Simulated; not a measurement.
**Li: 5 runs along one coordinate**

System: Li (I4/mmm, 1 atom in the cell).
Method: DFT r2SCAN, scalar-relativistic, plane waves, PAW, no spin polarisation.

The 5 runs differ only in the geometry, by a strain of the cell at fixed fractional positions. Against run 3, the strain is εxx = η and εyy = η. The structure derives from an entry of the Crystallography Open Database.

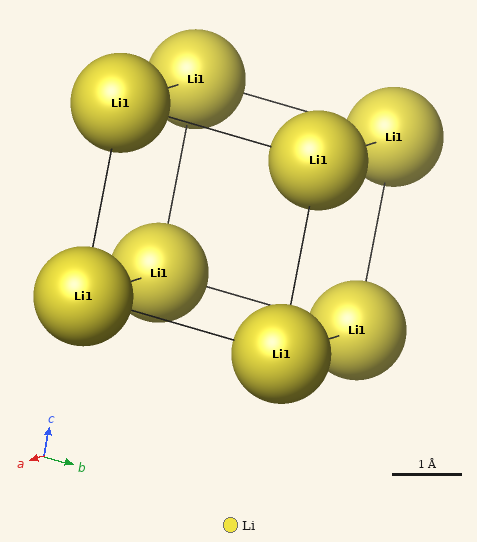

Figure 1. The structure of run 3 (spheres-only view of the reduced cell, seen slightly off an axis; atoms are numbered from 1 in the order of the input). An atom can appear more than once, as a periodic image.

## Input of run 3
```yaml
crystal:
  lattice:
    - [0.0, 2.202, 2.16897]
    - [2.202, 0.0, 2.16897]
    - [2.202, 2.202, 0.0]
  atoms:
    - { symbol: Li, position: [0.0, 0.0, 0.0] }
basis:
  ecutwfc: 500
kpoints:
  mp_grid: { grid: [18, 18, 18] }
hamiltonian:
  xc: r2scan
scf:
  occupations: { method: gaussian, width: 0.15 }
output:
  forces: true
  stress: true
  eigenvalues: true
```

Command:
```bash
dft run input.yaml --threads 1 --pin off --max-ram 2560MiB --backend cpu --events-out ev --progress --plain --runs-dir out
```

Run 4 differs from it as follows:
```diff
-    - [0.0, 2.202, 2.16897]
-    - [2.202, 0.0, 2.16897]
-    - [2.202, 2.202, 0.0]
+    - [0.0, 2.23503, 2.16897]
+    - [2.23503, 0.0, 2.16897]
+    - [2.23503, 2.23503, 0.0]
```

## Results, with one run withheld

```csv
run,strain parameter η (%),"free energy per atom, from the lowest run given (meV)",pressure (GPa)
1,−3.0000,2.82,0.82
2,−1.5000,0.52,0.36
3,0.0000,0.00,−0.05
4,1.5000,?,?
5,3.0000,3.65,−0.73
```

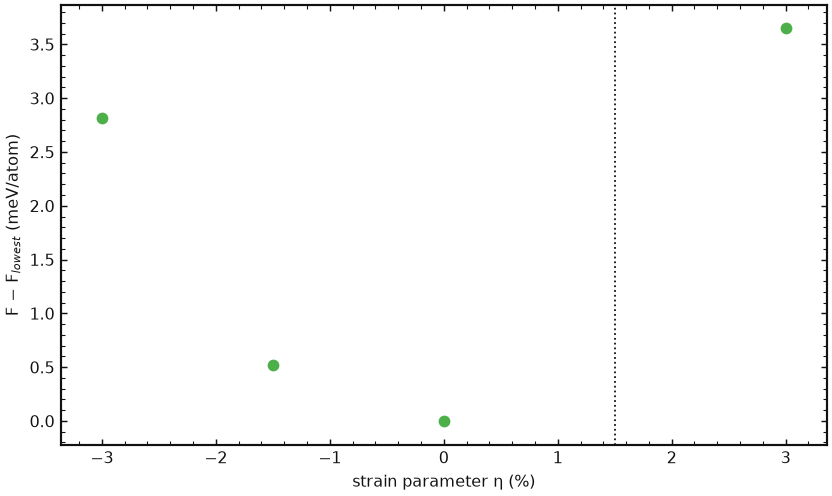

Figure 2. Free energy per atom of the runs given; the dotted line marks run 4.

Estimate the energy of run 4 from the others.

A quadratic polynomial in the coordinate, fitted to the 4 runs given, misses them by at most 0.05 meV per atom. With x = η + 0.3750, it reads F = −0.037798 − 0.12977 x + 0.36273 x² (meV per atom). At run 4 it gives 0.99 meV per atom, and the run itself gives 1.10. The fit has its minimum at η = −0.1961 %.

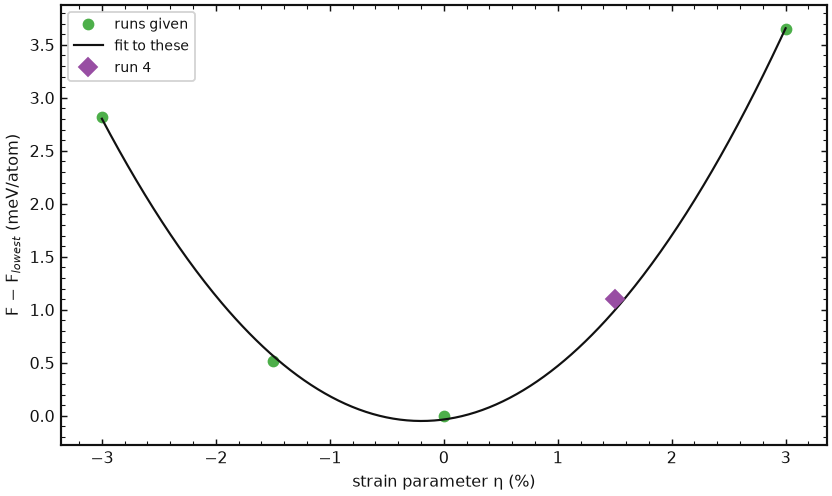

Figure 3. The fit and the withheld run.

## Output, shortened to warnings, some set-up lines, iterations and results (run 4)
```
Basis set: ecut = 500 eV, 535 PW (Γ), exchange–correlation on 96×96×96 points (64 copies of the dense FFT grid, shifted against one another)
Symmetry: 16 space group operations
k-points: 480 of 5832
Initial density: superposition of atomic densities (neutral atoms: chi_scale 0, normalization atom), corrected by the library's trained network
[...]
SCF iter   1: F=—  HF=-205.137473 eV  |F-HF|=—  |Δ(HF+E_count)|=         —  Δρ=2.22e-3  dr2=3.03e-4  dr2_τ=2.81e-4  ethr=1.77e-3  ⟨swp⟩=5.0  Hψ=23021  notcnv=0
SCF iter   2: F=—  HF=-205.137437 eV  |F-HF|=—  |Δ(HF+E_count)|=   3.55e-5  Δρ=1.04e-3  dr2=7.57e-5  dr2_τ=7.08e-6  ethr=1.01e-5  ⟨swp⟩=2.0  Hψ=9439  notcnv=0  defer=161
SCF iter   3: F=—  HF=-205.137448 eV  |F-HF|=—  |Δ(HF+E_count)|=   1.09e-5  Δρ=5.36e-5  dr2=3.63e-7  dr2_τ=1.53e-7  ethr=2.52e-6  ⟨swp⟩=2.0  Hψ=3456  notcnv=0  defer=161
SCF iter   4: F=-205.137451 eV  HF=-205.137451 eV  |F-HF|=1.75e-8  |Δ(HF+E_count)|=   2.37e-6  Δρ=1.29e-5  dr2=9.96e-9  dr2_τ=1.79e-9  ethr=1.21e-8  ⟨swp⟩=2.0  Hψ=3468  …
SCF iter   5: F=-205.137451 eV  HF=-205.137451 eV  |F-HF|=3.51e-10  |Δ(HF+E_count)|=   1.44e-8  Δρ=1.60e-6  dr2=1.34e-10  dr2_τ=4.82e-11  ethr=3.32e-10  ⟨swp⟩=2.5  Hψ=3492  …
SCF iter   6: F=-205.137451 eV  HF=-205.137451 eV  |F-HF|=9.95e-13  |Δ(HF+E_count)|=  3.78e-10  Δρ=8.13e-8  dr2=4.06e-13  dr2_τ=2.19e-14  ethr=4.46e-12  ⟨swp⟩=2.1  Hψ=9616  …
SCF 1 converged in 6 iterations: F = -205.137451 eV  dr2 = 4.06e-13
SCF converged after 6 iterations
Free energy (F): -205.137451 eV
Harris-Foulkes:  -205.137451 eV  (|F-HF|=9.95e-13)
Internal energy: -205.132963 eV  (E = F + TS)
E sigma→0 (E₀):  -205.135207 eV
Entropy (-TS):   -0.004487 eV (-4.487 meV/atom)
Fermi energy:    0.870655 eV
--- Per-component energies (eV) ---
  E_band       = -95.291039
  E_kinetic    = 21.021730
  E_local      = -134.288476  (includes V_loc(G=0)·N_el)
  E_nonlocal   = -33.341128
  E_hartree    = 39.959555
  E_xc         = -9.540238
  E_vxc        = -13.595861  (∫ρ·V_xc dr)
  E_paw        = -21.814474  (= ΣΔE_a)
  E_vpaw       = -15.833988  (= ΣTr[D̂ρ^β])
  E_aug_tail   = -0.000103  (compensation charges beyond the density's cutoff)
  E_vtau       = 0.827670  (kinetic-family band-sum trace: ∫τ·v_τ [+ j·A + Jᵃ·Aᵃ] dr)
  E_ewald      = -67.129829
  E_smearing   = -0.004487  (= −TS)
  E_closure    = -0.000000  (closes the sum)
  Σ components = -205.137451   (vs F -205.137451, Δ=0.00e0)
--- Forces (eV/Å), atoms counted from 1 ---
  atom   1  Li     0.00000000     0.00000000     0.00000000
  max |Σ_I F_I| component: 1.20e-35 eV/Å
--- Stress (GPa, compression-positive) ---
       -0.464257       0.000000       0.000000
        0.000000      -0.464257       0.000000
        0.000000       0.000000      -0.303264
  P = ⅓ Tr σ = -0.4106 GPa (-4.106 kbar)
```

Run times: 5 timed runs behind this (r2SCAN single point) took 3 to 5 s of wall time each (median 3.6 s), on one thread of virtual AMD Turin (Zen 5). The hosts were shared, so the times are rough. The program was a development build.
